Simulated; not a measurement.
# LuAs (Fm-3m): cost and accuracy of phonon frequencies, part 2 of 2

Which level is worth its cost for the vibrations of LuAs (Fm-3m)?

DFT PBEsol, scalar-relativistic, plane waves, PAW (the session's first sound run).

So far. Step 3 (Relaxing to small forces for the phonons): The forces vanish by symmetry and the pressure is 0.008 GPa, within the tolerances set. The cell now holds 22.07 Å³/atom.

### 4. Phonons at this level, cutoff 420 eV, level PBEsol, PAW

Phonons at the base level, against which the other rungs are read.

Input file input.yaml:

```yaml
crystal:
  lattice:
    - [0.0, 2.8048356507, 2.8048356507]
    - [2.8048356507, 0.0, 2.8048356507]
    - [2.8048356507, 2.8048356507, 0.0]
  atoms:
    - { symbol: Lu, position: [0.5, 0.5, 0.5] }
    - { symbol: As, position: [0.0, 0.0, 0.0] }
kpoints:
  mp_grid: { grid: [12, 12, 12] }
hamiltonian:
  xc: pbesol
scf:
  occupations: { method: methfessel_paxton, width: 0.2 }
output:
  eigenvalues: true
phonons:
  method: dfpt
```

The run is started by

```bash
dft run input.yaml --threads 4 --pin off --max-ram 16384MiB --backend cpu --events-out ev --progress --plain --runs-dir out
```

Numbers of over 12 decimals in the logs are rounded to 6 here.

What it wrote:

```text
[...]
Crystal: 2 atoms, lattice volume = 44.132 Å³
Basis set: ecut = 420 eV, 869 PW (Γ), exchange–correlation on 54×54×54 points (8 copies of the dense FFT grid, shifted against one another)
Bands: 24, of which v1, the nominal top of the filled ones, is band 20 counted from 1 (19 counted from 0)
Symmetry: 48 space group operations
k-points: 163 of 1728 (irreducible under 8 space group operations, time reversal used)
[...]
SCF iter   1: F=—  HF=-19427.445980 eV  |F-HF|=—  |Δ(HF+E_count)|=         —  Δρ=1.71e-3  dr2=1.41e-3  ethr=1.77e-3  ⟨swp⟩=5.5  Hψ=18721  notcnv=0
[...]
SCF iter   9: F=-19427.443517 eV  HF=-19427.443517 eV  |F-HF|=3.64e-12  |Δ(HF+E_count)|=  2.18e-11  S|Δr|=    0.00e0  Δρ=1.22e-7  dr2=2.03e-12  ethr=1.00e-12  ⟨swp⟩=8.2  Hψ=26159  notcnv=0
SCF 1 converged in 9 iterations: F = -19427.443517 eV  dr2 = 2.03e-12
[...]
DFPT response loops at Γ: preconditioner auto → Kerker (q_TF=auto, 2.684 Å⁻¹) (partly filled bands, converged f_vac=0.000); β = 1.00, the filter's whole step (`scf.mixing.beta` (0.50) is not read by the response loops under this deck's `scf.mixing.preconditioner`; to damp them name `kerker` or `kerker_dos`, under which they read `scf.mixing.beta`, and type it under 1.00, their step now; both keys bind the ground state too); Broyden in place of MSR1
SCF converged after 9 iterations
[...]
Free energy (F): -19427.443517 eV
[...]
Internal energy: -19427.444285 eV  (E = F + TS)
E sigma→0 (E₀):  -19427.443709 eV
Entropy (-TS):   0.000768 eV (0.384 meV/atom)
Fermi energy:    13.908601 eV
Step filling:    the computed levels leave a gap of 0.0000 eV = 0.0 smearing widths at the electron count; against every level under it full and every level over it empty, smearing changes F+E_penalty+E_count by -0.091 meV and its σ→0 estimate by -0.283 meV
[...]
--- Band table (eV; the first three rows and the last of 163) ---
  k-point 0: bands = [... 16 lower, 9.2694, 14.6452, 14.6452, 14.6452, 15.4049, 15.4049, 15.4049, 16.3720]
  k-point 1: bands = [... 16 lower, 9.2695, 13.7127, 14.1149, 14.1149, 15.6055, 15.6055, 15.7286, 16.9573]
  k-point 2: bands = [... 16 lower, 9.2698, 12.3531, 13.3387, 13.3387, 15.9048, 15.9686, 15.9686, 18.1212]
  k-point 162: bands = [... 16 lower, 9.2691, 11.0881, 11.0881, 11.1630, 17.0142, 17.0142, 17.3942, 19.1650]
--- Phonons (Γ-DFPT): 2 representative perturbations + reference, on 163 of 1728 k-points (Σ response iterations 6) ---
  k mesh reduced under 8 symmetry operations, with k and −k counted as one. Each operation leaves every solved perturbation unchanged. A smaller set is not used because it would not reduce the number of displacements times k-points to solve
  ASR residual: 1.051e-4 → 0.000e0 eV/Å²; symmetrization residual: 8.931e-7 eV/Å²
  ASR residual per site (eV/Å²): 1.05e-4 6.31e-5
  Γ frequencies (cm⁻¹): 0.00 0.00 0.00 175.65 175.65 175.65
  non-analytic LO–TO correction: not included (Born effective charges unavailable; polar crystals: no LO–TO splitting at Γ)
```

The job ended after 17 s (4 threads of Arm Neoverse V1, shared host; peak memory 0.81 GiB).

This step gave:

| Quantity | Value |
| --- | --- |
| sum-rule residual before enforcement | 1.05e-4 eV/Å² |
| point group | m-3m |
| highest optical mode at the zone centre (no LO-TO term) | 175.7 cm⁻¹ |
| lowest optical zone-centre mode | 175.7 cm⁻¹ |

Patterns of degenerate modes are one choice out of their space. The modes at Γ (shares of kinetic energy by element, %):

```csv
mode,frequency (cm⁻¹),symmetry,Lu %,As %
1,0.0,acoustic,70,30
2,0.0,acoustic,70,30
3,0.0,acoustic,70,30
4,175.7,T1u,30,70
5,175.7,T1u,30,70
6,175.7,T1u,30,70
```

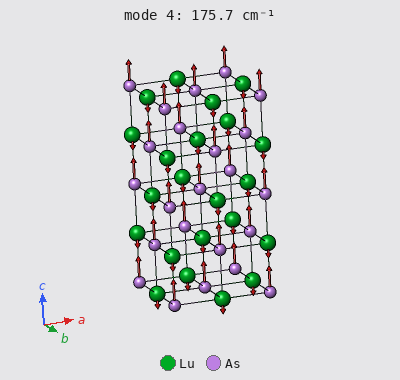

Displacement patterns of mode 4 at Γ; arrows are exaggerated. 1×1×2 conventional cells are drawn. Some periodic images of atoms are drawn too.

Acoustic zeros apart, the lowest mode solved is real, 176 cm⁻¹.

### 5. Relaxation at the next level, cutoff 420 eV, level LDA, PAW

LDA is the simplest rung. It overbinds, so a smaller cell is to be expected. The cell is relaxed at this level first, starting from the base cell; the level goes from PBEsol, PAW to LDA, PAW.

This step: DFT LDA, scalar-relativistic, plane waves, PAW.

input.yaml, the sections that differ from step 4:

```yaml
hamiltonian:
  xc: lda
output:
  forces: true
  stress: true
  eigenvalues: true
relax:
  adjacent_minimum: "off"
  f_tol: 0.001
  max_steps: 60
  cell: { stress_tol: 0.01 }
# crystal, kpoints, scf: as in step 4
# phonons: removed
```

What it wrote:

```text
[...]
Crystal: 2 atoms, lattice volume = 44.132 Å³
Basis set: ecut = 420 eV, 869 PW (Γ)
Bands: 24, of which v1, the nominal top of the filled ones, is band 20 counted from 1 (19 counted from 0)
Symmetry: 48 space group operations
[...]
k-points: 72 of 1728
[...]
k-point 71: bands = [... 16 lower, 9.6608, 11.4629, 11.4629, 11.4984, 17.4133, 17.4133, 17.8575, 19.5749]
--- Relaxed structure (4 steps of the walk, 3 accepted, 1 SCFs on fresh bases) ---
[...]
cell:  # Å, volume = 42.6727 Å³
    - [0, 2.773575, 2.773575]
    - [2.773575, 0, 2.773575]
    - [2.773575, 2.773575, 0]
  atoms:
    - { symbol: Lu, position: [0.500000, 0.500000, 0.500000] }
    - { symbol: As, position: [0, 0, 0] }
[key lines of the parts left out:]
SCF converged after 7 iterations
Free energy (F): -19269.667608 eV
Fermi energy:    14.256979 eV
P = ⅓ Tr σ = 0.0036 GPa (0.036 kbar)
```

It took 8.2 s on 4 threads; peak memory 0.41 GiB; 30 s of CPU time.

Relaxation path:

```csv
step,energy less that of the first step (eV),largest force component (eV/Å),pressure (GPa),volume (Å³)
1,0.0000,0.0000,-2.91,44.13
2,0.0087,0.0000,4.30,40.89
3,-0.0139,0.0000,-0.19,42.76
4,-0.0140,0.0000,0.01,42.67
5*,-0.0136,0.0000,0.00,42.67
```

Relaxation steps marked * repeat the geometry before them on a plane-wave basis chosen anew for their cell, so energy and pressure can jump there. Relaxation step 2 was tried and not accepted.

The run keeps the 48 symmetry operations that it works with, so distortions that break them were not tested.

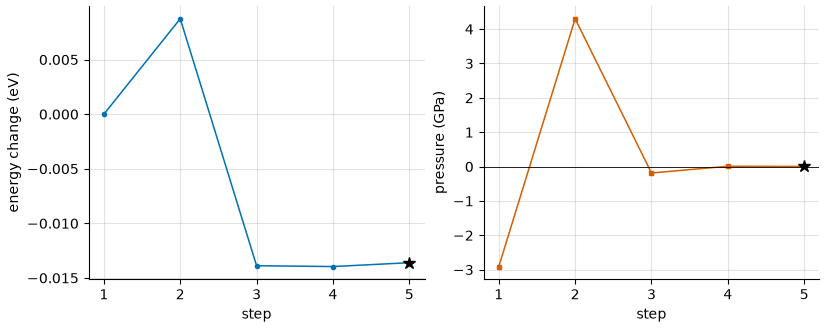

Energy and pressure along the relaxation. Stars mark steps on a basis chosen anew.

```
conventional cell, symmetrised  before  after  change
                         a (Å)   5.610  5.547  -1.1 %
                         b (Å)   5.610  5.547  -1.1 %
                         c (Å)   5.610  5.547  -1.1 %
              volume (Å³/atom)   22.07  21.34  -3.3 %
```

The relaxed structure:

```
Lu As
1.0
     0.00000    2.77358    2.77358
     2.77358    0.00000    2.77358
     2.77358    2.77358    0.00000
Lu As
1 1
Direct
  0.50000 0.50000 0.50000
  0.00000 0.00000 0.00000
```

Numbers from this step:

```yaml
pressure: 0.003628 GPa
volume_per_atom: 21.34 Å³
```

The volume is 21.34 Å³/atom, -3.3 % against the base level.

The cell shrank by 3.3 % in volume.

### 6. Phonons at this level, cutoff 420 eV, level LDA, PAW

Phonons at this level's own cell.

input.yaml, the sections that differ from step 5:

```yaml
crystal:
  lattice:
    - [0.0, 2.7735750142, 2.7735750142]
    - [2.7735750142, 0.0, 2.7735750142]
    - [2.7735750142, 2.7735750142, 0.0]
  atoms:
    - { symbol: Lu, position: [0.5, 0.5, 0.5] }
    - { symbol: As, position: [0.0, 0.0, 0.0] }
output:
  eigenvalues: true
phonons:
  method: dfpt
# kpoints, hamiltonian, scf: as in step 5
# relax: removed
```

What it wrote:

```text
[...]
Crystal: 2 atoms, lattice volume = 42.673 Å³
Basis set: ecut = 420 eV, 869 PW (Γ), exchange–correlation on 54×54×54 points (8 copies of the dense FFT grid, shifted against one another)
Bands: 24, of which v1, the nominal top of the filled ones, is band 20 counted from 1 (19 counted from 0)
Symmetry: 48 space group operations
k-points: 163 of 1728 (irreducible under 8 space group operations, time reversal used)
[...]
k-point 2: bands = [... 16 lower, 9.6623, 12.7368, 13.7043, 13.7043, 16.2979, 16.3081, 16.3081, 18.5939]
  k-point 162: bands = [... 16 lower, 9.6608, 11.4629, 11.4629, 11.4984, 17.4133, 17.4133, 17.8575, 19.5749]
[...]
ASR residual: 2.874e-6 → 0.000e0 eV/Å²; symmetrization residual: 3.419e-6 eV/Å²
  ASR residual per site (eV/Å²): 1.65e-6 2.87e-6
  Γ frequencies (cm⁻¹): 0.00 0.00 0.00 181.36 181.36 181.36
[...]
[key lines of the parts left out:]
SCF converged after 9 iterations
Free energy (F): -19269.667608 eV
Fermi energy:    14.256979 eV
```

Run time: 17 s. Hardware: 4 threads; peak memory 0.78 GiB; 64 s of CPU time.

The highest optical mode at the zone centre (no LO-TO term) is 181.4 cm⁻¹, +5.7 cm⁻¹ against the base run, at a volume -3.3 % from the base.

### 7. Relaxation at the next level, cutoff 500 eV, level r2SCAN, PAW

The meta-GGA r2SCAN uses the kinetic energy density and often gives cells nearer experiment than a GGA. The cell is relaxed at this level first, starting from the base cell; the level goes from PBEsol, PAW to r2SCAN, PAW, with a cutoff of 500 eV.

This step: DFT r2SCAN, scalar-relativistic, plane waves, PAW.

Input file input.yaml:

```yaml
crystal:
  lattice:
    - [0.0, 2.8048356507, 2.8048356507]
    - [2.8048356507, 0.0, 2.8048356507]
    - [2.8048356507, 2.8048356507, 0.0]
  atoms:
    - { symbol: Lu, position: [0.5, 0.5, 0.5] }
    - { symbol: As, position: [0.0, 0.0, 0.0] }
kpoints:
  mp_grid: { grid: [12, 12, 12] }
hamiltonian:
  xc: r2scan
scf:
  occupations: { method: methfessel_paxton, width: 0.2 }
output:
  forces: true
  stress: true
  eigenvalues: true
relax:
  adjacent_minimum: "off"
  f_tol: 0.001
  max_steps: 60
  cell: { stress_tol: 0.01 }
```

What it wrote:

```text
[...]
Crystal: 2 atoms, lattice volume = 44.132 Å³
Basis set: ecut = 500 eV, 1139 PW (Γ), exchange–correlation on 120×120×120 points (64 copies of the dense FFT grid, shifted against one another)
Bands: 24, of which v1, the nominal top of the filled ones, is band 20 counted from 1 (19 counted from 0)
Symmetry: 48 space group operations
[...]
k-points: 72 of 1728
[...]
k-point 71: bands = [... 16 lower, 8.5186, 10.4933, 10.4933, 10.5881, 16.7536, 16.7536, 17.1443, 18.8871]
--- Relaxed structure (4 steps of the walk, 3 accepted, 1 SCFs on fresh bases) ---
[...]
cell:  # Å, volume = 45.7322 Å³
    - [0, 2.838337, 2.838337]
    - [2.838337, 0, 2.838337]
    - [2.838337, 2.838337, 0]
  atoms:
    - { symbol: Lu, position: [0.5, 0.5, 0.5] }
    - { symbol: As, position: [0, 0, 0] }
[key lines of the parts left out:]
SCF converged after 9 iterations
Free energy (F): -19611.686542 eV
Fermi energy:    13.529486 eV
P = ⅓ Tr σ = -0.0052 GPa (-0.052 kbar)
```

The job ended after 17 s (4 threads; peak memory 0.55 GiB; 62 s of CPU time).

Step by step:

```
step  energy less that of the first step (eV)  largest force component (eV/Å)  pressure (GPa)  volume (Å³)
   1                                   0.0000                          0.0000            3.24        44.13
   2                                   0.0115                          0.0000           -3.68        47.93
   3                                  -0.0152                          0.0000           -0.19        45.83
   4                                  -0.0153                          0.0000           -0.01        45.73
  5*                                  -0.0157                          0.0000           -0.01        45.73
```

Relaxation steps marked * repeat the geometry before them on a plane-wave basis chosen anew for their cell, so energy and pressure can jump there. Relaxation step 2 was tried and not accepted.

The run keeps the 48 symmetry operations that it works with, so distortions that break them were not tested.

```csv
"conventional cell, symmetrised",before,after,change
a (Å),5.610,5.677,+1.2 %
b (Å),5.610,5.677,+1.2 %
c (Å),5.610,5.677,+1.2 %
volume (Å³/atom),22.07,22.87,+3.6 %
```

Final coordinates:

```xyz
2
Lattice="0.0000 2.8383 2.8383 2.8383 0.0000 2.8383 2.8383 2.8383 0.0000" Properties=species:S:1:pos:R:3 pbc="T T T"
Lu    2.8383    2.8383    2.8383
As    0.0000    0.0000    0.0000
```

This step gave:

```
pressure        : -0.005173 GPa
volume per atom : 22.87 Å³
```

The volume is 22.87 Å³/atom, +3.6 % against the base level.

The cell grew by 3.6 % in volume.

### 8. Phonons at this level, cutoff 500 eV, level r2SCAN, PAW

Phonons at this level's own cell.

input.yaml, the sections that differ from step 7:

```yaml
crystal:
  lattice:
    - [0.0, 2.8383371511, 2.8383371511]
    - [2.8383371511, 0.0, 2.8383371511]
    - [2.8383371511, 2.8383371511, 0.0]
  atoms:
    - { symbol: Lu, position: [0.5, 0.5, 0.5] }
    - { symbol: As, position: [0.0, 0.0, 0.0] }
output:
  eigenvalues: true
phonons:
  method: dfpt
# kpoints, hamiltonian, scf: as in step 7
# relax: removed
```

What it wrote:

```text
[...]
Crystal: 2 atoms, lattice volume = 45.732 Å³
Basis set: ecut = 500 eV, 1211 PW (Γ), exchange–correlation on 150×150×150 points (125 copies of the dense FFT grid, shifted against one another)
Bands: 24, of which v1, the nominal top of the filled ones, is band 20 counted from 1 (19 counted from 0)
Symmetry: 48 space group operations
k-points: 163 of 1728 (irreducible under 8 space group operations, time reversal used)
[...]
k-point 2: bands = [... 16 lower, 8.5188, 11.8111, 12.7452, 12.7452, 15.7051, 15.7363, 15.7363, 17.6981]
  k-point 162: bands = [... 16 lower, 8.5186, 10.4933, 10.4933, 10.5881, 16.7536, 16.7536, 17.1443, 18.8871]
[...]
ASR residual: 1.425e-4 → 0.000e0 eV/Å²; symmetrization residual: 1.462e-8 eV/Å²
  ASR residual per site (eV/Å²): 8.03e-5 1.43e-4
  Γ frequencies (cm⁻¹): 0.00 0.00 0.00 165.38 165.38 165.38
[...]
[key lines of the parts left out:]
SCF converged after 13 iterations
Free energy (F): -19611.686543 eV
Fermi energy:    13.529486 eV
```

Run time: 60 s. Hardware: 4 threads; peak memory 1.5 GiB; 3.9 min of CPU time.

The highest optical mode at the zone centre (no LO-TO term) is 165.4 cm⁻¹, -10.3 cm⁻¹ against the base run, at a volume +3.6 % from the base.

### 9. The series together

Times are for 4 threads of Arm Neoverse V1, shared host. Results by setting:

```csv
no.,level,highest optical mode at the zone centre (no LO-TO term) (cm⁻¹),volume per atom (Å³),time,memory (GiB)
1,"PBEsol, PAW",175.7,22.07,17 s,0.81
2,"LDA, PAW",181.4,21.34,17 s,0.78
3,"r2SCAN, PAW",165.4,22.87,60 s,1.5
```

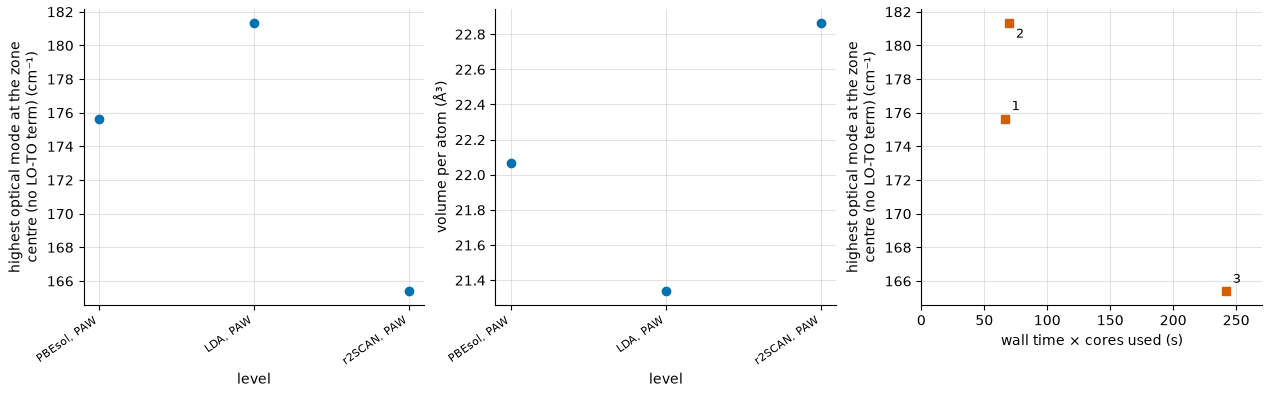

The series as plots; the last panel sets the first result against cost, with the runs numbered as in the table.

### 10. The ladder

All rungs together, with their cost.

Cost is the CPU time of the rung's last relaxation and its phonon run. Ladder, by row:

```csv
level,volume (Å³/atom),gap on mesh (eV),highest optical mode at Γ (cm⁻¹),"lowest solved mode, acoustic zeros apart (cm⁻¹)",highest frequency (cm⁻¹),zero-point energy (eV/cell),mean ε∞,core-minutes
"PBEsol, PAW",22.07,0,175.7,175.7,–,–,–,1.2
"LDA, PAW",21.34,0,181.4,181.4,–,–,–,1.6
"r2SCAN, PAW",22.87,0,165.4,165.4,–,–,–,4.9
```

### 11. What came out

* highest optical mode at the zone centre (no LO-TO term), PBEsol, PAW: 176 cm⁻¹
* highest optical mode at the zone centre (no LO-TO term), LDA, PAW: 181 cm⁻¹
* highest optical mode at the zone centre (no LO-TO term), r2SCAN, PAW: 165 cm⁻¹

In words: No cheaper rung comes within 2 % of the dearest one (r2SCAN, PAW, 165 cm⁻¹) in this frequency. Cost alone does not say which rung is right; that takes a measurement or a higher method. Across the rungs the highest optical mode at the zone centre (no LO-TO term) spans 165 cm⁻¹ (r2SCAN, PAW) to 181 cm⁻¹ (LDA, PAW), a spread of 9.1 % of the base value, while the cell spans 21.34 (LDA, PAW) to 22.87 Å³/atom (r2SCAN, PAW). Rung by rung, a larger cell goes with a softer mode, which suggests that volume drives much of the spread. The phonon runs cost from 61 s (PBEsol, PAW) to 3.9 min (r2SCAN, PAW) of CPU time. With no gap, or one that is small against the smearing, the frequencies hang on the k mesh and the smearing, most of all near Kohn anomalies. Spin-orbit coupling is left out, which can matter for the heavy elements here. These are harmonic frequencies at zero temperature: anharmonic shifts, linewidths and thermal expansion are left out.

[Logs are printed without paths, hosts, clocks, repeated set-up lines and the standing remarks that a program may print on its own settings, such as how far it seeks lower states.]

[Hosts, paths, dates, database ids (printed as entryN), source tags and the programs' standing remarks are cut or masked in the printed files.]
